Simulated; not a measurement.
# Re 5d states at the surface of Re

A free-standing slab of Re with (001) faces, 6 atomic layers thick. Calculated with the PBEsol functional (a plane-wave cutoff of 420 eV and 18 × 18 × 1 k-points). Curves are smoothed (Gaussian, σ = 0.15 eV).

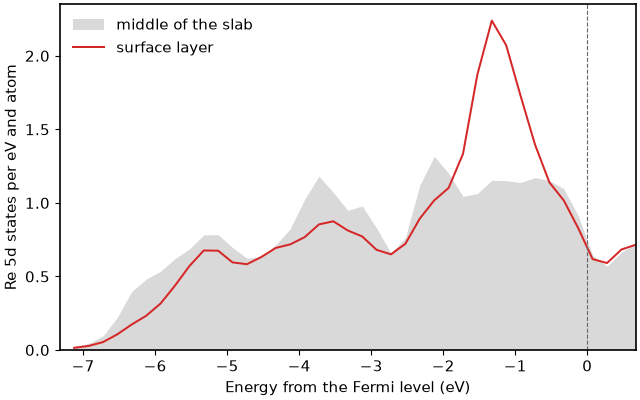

In the range drawn the filled Re 5d states of a surface atom lie at −2.50 eV on average, those of an atom in the middle of the slab at −2.87 eV. At the Fermi level the two are alike to within a tenth.

Spin–orbit coupling is left out; with Re it would split and shift some states. So thin a slab has no true bulk in its middle.

Run time: 56 s on 4 threads of Intel Xeon at 2.50GHz (Skylake/Cascade Lake), shared host (SCF, states at listed k-points and DOS, PBEsol, Re, 6 atoms, k-mesh 18×18×1, cutoff 420 eV).
